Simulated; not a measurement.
# Run report: La$_{2}$Ge$_{4}$Pd$_{3}$Pt, single-point calculation

System: La$_{2}$Ge$_{4}$Pd$_{3}$Pt (P-4m2, 10 atoms in the cell).
Method: DFT LDA, scalar-relativistic, plane waves, PAW, no spin polarisation.

The structure derives from a Materials Project entry. Figures and captions count atoms from 1; the log counts them from 0 in places.

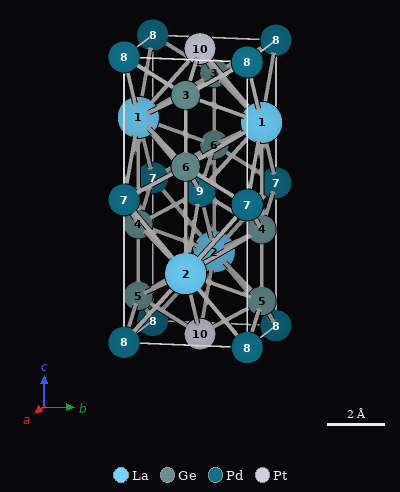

**Figure 1.** The structure (ball-and-stick view of the cell of the calculation, seen slightly off an axis; atoms are numbered from 1 in the order of the input).

**The input**
```yaml
crystal:
  lattice:
    - [4.446846, 0.0, 0.0]
    - [0.0, 4.446846, 0.0]
    - [0.0, 0.0, 10.197511]
  atoms:
    - { symbol: La, position: [0.5, 0.0, 0.74998] }
    - { symbol: La, position: [0.0, 0.5, 0.25002] }
    - { symbol: Ge, position: [0.0, 0.5, 0.875077] }
    - { symbol: Ge, position: [0.5, 0.0, 0.375506] }
    - { symbol: Ge, position: [0.5, 0.0, 0.124923] }
    - { symbol: Ge, position: [0.0, 0.5, 0.624494] }
    - { symbol: Pd, position: [0.0, 0.0, 0.5] }
    - { symbol: Pd, position: [0.0, 0.0, 0.0] }
    - { symbol: Pd, position: [0.5, 0.5, 0.5] }
    - { symbol: Pt, position: [0.5, 0.5, 0.0] }
basis:
  ecutwfc: 420
  fft_grid_basis: typed
kpoints:
  mp_grid: { grid: [8, 8, 4] }
hamiltonian:
  xc: lda
  pseudopotentials: { kind: paw }
scf:
  occupations: { method: gaussian, width: 0.05 }
output:
  forces: true
  stress: true
  eigenvalues: true
  bader: true
  write_density: true
  volumetric_format: npy
```

Hardware: 2 threads of Arm Neoverse N1, 98 GiB of memory available, shared host.

Command:
```bash
dft run input.yaml --threads 2 --pin off --max-ram 4096MiB --backend cpu --events-out ev --progress --plain --runs-dir out
```

**Output**
```
Engine: dft, aarch64-unknown-linux-gnu
Pseudopotentials: kind: paw
Pseudopotential: La, paw, valence charge 11, recommended cutoff 420 eV (normal), La.paw
Pseudopotential: Ge, paw, valence charge 14, recommended cutoff 420 eV (normal), Ge.paw
Pseudopotential: Pd, paw, valence charge 18, recommended cutoff 420 eV (normal), Pd.paw
Pseudopotential: Pt, paw, valence charge 18, recommended cutoff 420 eV (normal), Pt.paw
Functional definition: SPW92
  exchange = slater_x
  correlation = pw_c
Crystal: 10 atoms, lattice volume = 201.650 Å³
Basis set: ecut = 420 eV, 3971 PW (Γ)
Bands: 90, of which v1, the nominal top of the filled ones, is band 75 counted from 1 (74 counted from 0)
Symmetry: 8 space group operations
Space group: P-4m2 (ITA 115), of the structure as read, at distance tolerance 5.9e-5 Å
k-points: 45 of 256 (time reversal used)
Non-local potential: La, projectors of the file, l = 0: 3, l = 1: 2, l = 2: 2, l = 3: 3
Non-local potential: Ge, projectors of the file, l = 0: 2, l = 1: 2, l = 2: 3, l = 3: 1
Non-local potential: Pd, projectors of the file, l = 0: 2, l = 1: 2, l = 2: 2, l = 3: 1
Non-local potential: Pt, projectors of the file, l = 0: 3, l = 1: 2, l = 2: 2, l = 3: 1
PAW form: soft (Blöchl's): semilocal exchange-correlation on the pseudo side does not see the compensation charge
PAW frozen core: La, regenerated for the run's functional, and the local potential with it (the file was generated under x = pbe(κ = 0.804, μ = 0.2195149727645171), c = pbe(β = 0.06672455060314922))
PAW frozen core: Ge, regenerated for the run's functional, and the local potential with it (the file was generated under x = pbe(κ = 0.804, μ = 0.2195149727645171), c = pbe(β = 0.06672455060314922))
PAW frozen core: Pd, regenerated for the run's functional, and the local potential with it (the file was generated under x = pbe(κ = 0.804, μ = 0.2195149727645171), c = pbe(β = 0.06672455060314922))
PAW frozen core: Pt, regenerated for the run's functional, and the local potential with it (the file was generated under x = pbe(κ = 0.804, μ = 0.2195149727645171), c = pbe(β = 0.06672455060314922))
PAW one-centre angular grid: La, 590 points (default); XC on 64 Gauss nodes
PAW one-centre angular grid: Ge, 590 points (default); XC on 64 Gauss nodes
PAW one-centre angular grid: Pd, 590 points (default); XC on 64 Gauss nodes
PAW one-centre angular grid: Pt, 590 points (default); XC on 64 Gauss nodes
Initial density: superposition of atomic densities (neutral atoms: chi_scale 0, normalization atom), corrected by the library's trained network
Initial wavefunctions: pseudopotential atomic-orbital guess
Functional: x = slater, c = lda
SCF iter   1: F=—  HF=-61802.372351 eV  |F-HF|=—  |Δ(HF+E_count)|=         —  Δρ=6.72e-3  dr2=7.83e-2  ethr=1.77e-3  ⟨swp⟩=5.9  Hψ=13854  notcnv=0
preconditioner: auto → Kerker (q_TF=auto, 2.597 Å⁻¹)  [metal: Δε(μ)=0.018 eV  Ē_g=13.883 eV  σ=0.050 eV  W_gap=0.20  n_scr=56 (ndim 8)  ℏωp=27.9 eV  f_vac=0.000  D(μ)=6.58/eV (n_scr^D=54)]
SCF iter   2: F=—  HF=-61802.359199 eV  |F-HF|=—  |Δ(HF+E_count)|=   1.32e-2  Δρ=2.93e-3  dr2=1.36e-2  ethr=5.22e-5  ⟨swp⟩=2.0  Hψ=8397  notcnv=0  defer=333
SCF iter   3: F=—  HF=-61802.356428 eV  |F-HF|=—  |Δ(HF+E_count)|=   2.77e-3  Δρ=1.02e-3  dr2=2.09e-3  ethr=9.04e-6  ⟨swp⟩=2.0  Hψ=5453  notcnv=0  defer=333
SCF iter   4: F=—  HF=-61802.355834 eV  |F-HF|=—  |Δ(HF+E_count)|=   5.94e-4  Δρ=2.84e-4  dr2=2.19e-4  ethr=1.39e-6  ⟨swp⟩=2.0  Hψ=7107  notcnv=0  defer=333
SCF iter   5: F=—  HF=-61802.355736 eV  |F-HF|=—  |Δ(HF+E_count)|=   9.83e-5  Δρ=1.22e-4  dr2=4.01e-5  ethr=1.46e-7  ⟨swp⟩=2.2  Hψ=6577  notcnv=0  defer=333
SCF iter   6: F=—  HF=-61802.355733 eV  |F-HF|=—  |Δ(HF+E_count)|=   2.79e-6  Δρ=2.76e-5  dr2=1.85e-6  ethr=2.67e-8  ⟨swp⟩=2.0  Hψ=6361  notcnv=0  defer=333
SCF iter   7: F=—  HF=-61802.355733 eV  |F-HF|=—  |Δ(HF+E_count)|=   6.89e-7  Δρ=1.06e-5  dr2=3.20e-7  ethr=1.23e-9  ⟨swp⟩=2.1  Hψ=6997  notcnv=0  defer=333
SCF iter   8: F=-61802.355732 eV  HF=-61802.355732 eV  |F-HF|=5.84e-8  |Δ(HF+E_count)|=   1.14e-7  Δρ=3.96e-6  dr2=3.51e-8  ethr=6.67e-11  ⟨swp⟩=9.1  Hψ=17539  notcnv=0
SCF 1 converged in 8 iterations: F = -61802.355732 eV  dr2 = 3.51e-8
  greatest PAW one-centre occupation: 1.000 electrons in one spin orbital (limit 2), on the Pt atom at site 9 (counted from 0), in its partial waves of l = 0
```

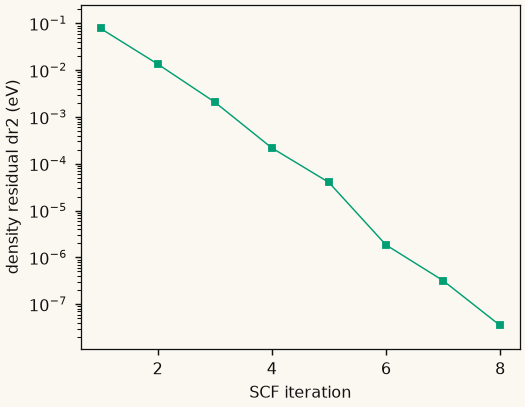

**Figure 2.** Convergence of the self-consistent field: density residual dr2 against the SCF iteration. The residual falls at every step.

```
SCF converged after 8 iterations
Free energy (F): -61802.355732 eV
Harris-Foulkes:  -61802.355732 eV  (|F-HF|=5.84e-8)
Internal energy: -61802.347462 eV  (E = F + TS)
E sigma→0 (E₀):  -61802.351597 eV
Entropy (-TS):   -0.008270 eV (-0.827 meV/atom)
Fermi energy:    13.909516 eV
--- Per-component energies (eV) ---
  E_band       = -1360.876255
  E_kinetic    = 3009.346977
  E_local      = -19801.791634  (includes V_loc(G=0)·N_el)
  E_nonlocal   = 2759.668960
  E_hartree    = 8431.663646
  E_xc         = -1341.818608
  E_vxc        = -1493.381299  (∫ρ·V_xc dr)
  E_paw        = -38302.051472  (= ΣΔE_a)
  E_vpaw       = -2698.061046  (= ΣTr[D̂ρ^β])
  E_aug_tail   = 0.002024  (compensation charges beyond the density's cutoff)
  E_ewald      = -16568.152161
  E_core_change = 10.784808  (= ΣΔE_core)
  E_smearing   = -0.008270  (= −TS)
  E_closure    = 0.000000  (closes the sum)
  Σ components = -61802.355732   (vs F -61802.355732, Δ=0.00e0)
--- Forces (eV/Å), atoms counted from 1 ---
  atom   1  La     0.00000000     0.00000000     0.04402176
  atom   2  La     0.00000000     0.00000000    -0.04402176
  atom   3  Ge    -0.00000000     0.00000000     0.39909317
  atom   4  Ge    -0.00000000     0.00000000     0.38147967
  atom   5  Ge     0.00000000     0.00000000    -0.39909317
  atom   6  Ge     0.00000000     0.00000000    -0.38147967
  atom   7  Pd     0.00000000     0.00000000     0.00000000
  atom   8  Pd    -0.00000000     0.00000000     0.00000000
  atom   9  Pd    -0.00000000     0.00000000     0.00000000
  atom  10  Pt     0.00000000     0.00000000     0.00000000
  max |Σ_I F_I| component: 1.11e-16 eV/Å
--- Stress (GPa, compression-positive) ---
       -9.402158       0.000000       0.000000
        0.000000      -9.402158       0.000000
        0.000000       0.000000      -9.135939
  P = ⅓ Tr σ = -9.3134 GPa (-93.134 kbar)
--- Band table (eV; the first three rows and the last of 45) ---
  k-point 0: bands = ["-84.4858", "-70.4521", "-70.4459", "-70.4172", "-38.6244", "-38.6244", "-38.6017", "-36.2815", "-36.2691", "-36.2527", "-36.2527", "-36.2338", "-36.2338", "-36.2291", "-36.1977", "-36.1977", "-18.7208", "-18.7192", "-10.5750", "-10.5744", "-10.5263", "-10.5263", "-10.5247", "-10.5247", "-10.4892", "-10.4860", "-10.4758", "-10.4716", "-10.3938", "-10.3938", "-10.3915", "-10.3915", "-10.3729", "-10.3718", "-10.3636", "-10.3611", "-10.3521", "-10.3481", "-2.4793", "-2.4012", "-2.3107", "-2.3107", "-2.3066", "-2.3066", "3.2282", "4.1153", "4.8375", "5.9791", "8.3865", "8.8294", "9.5063", "9.5063", "9.7150", "9.7803", "9.7803", "9.9792", "10.4191", "10.7696", "10.7791", "10.7791", "11.0677", "11.0677", "11.3717", "11.3895", "11.7968", "11.8382", "11.9345", "12.5947", "12.6418", "12.6418", "12.7647", "13.0771", "13.0771", "13.6886", "14.5752", "14.8172", "14.9510", "14.9510", "15.5167", "15.6118", "15.6997", "15.7352", "15.7352", "15.8181", "15.8748", "15.8983", "15.9498", "15.9498", "16.1070", "16.1070"]
  k-point 1: bands = ["-84.4858", "-70.4521", "-70.4459", "-70.4172", "-38.6244", "-38.6244", "-38.6017", "-36.2815", "-36.2691", "-36.2527", "-36.2527", "-36.2338", "-36.2338", "-36.2291", "-36.1977", "-36.1977", "-18.7206", "-18.7194", "-10.5750", "-10.5745", "-10.5262", "-10.5262", "-10.5248", "-10.5248", "-10.4892", "-10.4860", "-10.4758", "-10.4716", "-10.3938", "-10.3938", "-10.3916", "-10.3916", "-10.3727", "-10.3718", "-10.3636", "-10.3611", "-10.3521", "-10.3481", "-2.4684", "-2.4129", "-2.3101", "-2.3101", "-2.3071", "-2.3071", "3.3111", "3.9265", "5.0437", "5.8023", "8.5410", "8.8527", "9.5107", "9.5107", "9.7153", "9.7698", "9.7698", "9.9789", "10.4722", "10.8181", "10.8181", "10.8325", "11.0364", "11.0364", "11.1034", "11.2790", "11.7967", "11.8363", "12.2473", "12.5947", "12.6792", "12.6792", "12.7647", "12.9980", "12.9980", "13.8340", "13.9490", "14.5116", "15.0958", "15.0958", "15.5791", "15.6173", "15.6567", "15.6567", "15.8245", "15.8537", "15.8642", "15.8987", "15.9611", "15.9611", "16.0658", "16.0658"]
  k-point 2: bands = ["-84.4858", "-70.4521", "-70.4459", "-70.4172", "-38.6244", "-38.6244", "-38.6017", "-36.2815", "-36.2691", "-36.2527", "-36.2527", "-36.2338", "-36.2338", "-36.2291", "-36.1977", "-36.1977", "-18.7200", "-18.7199", "-10.5750", "-10.5746", "-10.5262", "-10.5262", "-10.5248", "-10.5248", "-10.4892", "-10.4860", "-10.4758", "-10.4716", "-10.3937", "-10.3937", "-10.3916", "-10.3916", "-10.3726", "-10.3720", "-10.3636", "-10.3611", "-10.3521", "-10.3481", "-2.4449", "-2.4370", "-2.3093", "-2.3093", "-2.3079", "-2.3079", "3.4617", "3.6998", "5.4182", "5.4337", "8.7624", "8.8055", "9.5154", "9.5154", "9.7155", "9.7591", "9.7591", "9.9786", "10.6834", "10.7158", "10.8802", "10.8802", "10.9714", "10.9812", "10.9812", "11.1089", "11.7967", "11.8360", "12.5947", "12.7647", "12.7670", "12.7670", "12.8629", "12.8702", "12.8702", "13.0023", "14.1659", "14.2595", "15.3875", "15.3875", "15.4320", "15.4320", "15.5791", "15.6213", "15.8396", "15.8451", "15.8897", "15.8988", "15.9944", "15.9944", "16.0053", "16.0053"]
  k-point 44: bands = ["-84.4858", "-70.4518", "-70.4459", "-70.4174", "-38.6250", "-38.6250", "-38.6014", "-36.2813", "-36.2684", "-36.2573", "-36.2573", "-36.2343", "-36.2343", "-36.2294", "-36.1942", "-36.1942", "-18.7029", "-18.7029", "-10.5747", "-10.5747", "-10.5319", "-10.5307", "-10.5281", "-10.5274", "-10.4849", "-10.4849", "-10.4733", "-10.4733", "-10.3982", "-10.3967", "-10.3951", "-10.3935", "-10.3717", "-10.3717", "-10.3600", "-10.3600", "-10.3499", "-10.3499", "-2.4814", "-2.4765", "-2.4753", "-2.4749", "-2.3702", "-2.3702", "4.2379", "4.2379", "6.1744", "6.1744", "8.2457", "8.7466", "9.0745", "9.0750", "10.3333", "10.5372", "10.5431", "10.5855", "10.6176", "10.6176", "10.7038", "10.8346", "10.8374", "10.8374", "10.8660", "10.8949", "11.5129", "11.5129", "11.5232", "11.5232", "11.6641", "11.6641", "12.8352", "12.8688", "12.9341", "12.9466", "13.0269", "13.2131", "13.2183", "13.5272", "15.5920", "15.5920", "15.7341", "15.7425", "15.7432", "15.7485", "15.8322", "15.8323", "15.8326", "15.8335", "15.8890", "15.8890"]
--- Bader charges: 10 sites ---
  site symbol  charge [e]  shift [e]
     0     La      1.5134     0.0000
     1     La      1.5134     0.0000
     2     Ge     -0.0133     0.0012
     3     Ge     -0.1384     0.0008
     4     Ge     -0.0133     0.0012
     5     Ge     -0.1384     0.0008
     6     Pd     -0.6114     0.0007
     7     Pd     -0.5527     0.0008
     8     Pd     -0.6159     0.0007
     9     Pt     -0.9434     0.0016
  estimated error of the sums over rays = 6.7e-4 e
```

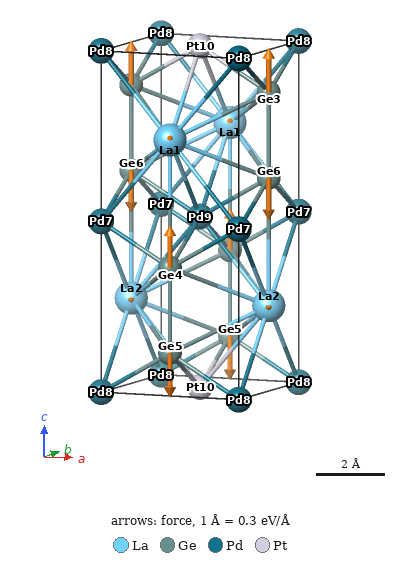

**Figure 3.** Forces on the atoms as orange arrows (ball-and-stick view of the cell of the calculation, seen slightly off an axis; atoms are numbered from 1 in the order of the input). The largest act on Ge3, Ge5 (0.40 eV/Å); Ge4, Ge6 (0.38 eV/Å). The geometry is not a stationary point of this energy.

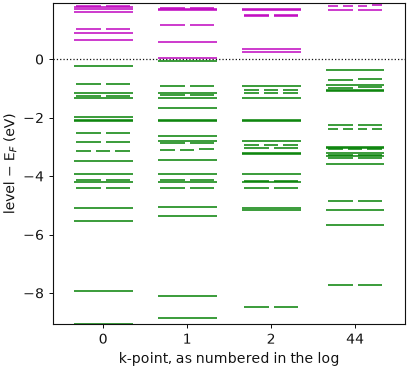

**Figure 4.** Kohn–Sham levels near the Fermi level (dotted) at the few k-points that the log prints; levels within 0.02 eV of each other stand side by side. The system is metallic on the full mesh.

**Results in brief**

| quantity | value |
| --- | --- |
| outcome | converged |
| space group (tolerance 0.01 Å) | P-4m2 (115) |
| electrons treated | 150 |
| free energy | −61802.3557 eV |
| Fermi energy | 13.910 eV |
| gap on the k-point mesh | none (metallic) |
| pressure | −9.31 GPa |
| largest force (length of the vector) | 0.399 eV/Å |
| wall time | 2.3 min (CPU time 4.6 min) |
| peak memory | 0.87 GiB |

**Notes**

Spin–orbit coupling is left out, which matters for Pt. The cell is under a tension of 9.3 GPa at this level, so it is not at its equilibrium volume.
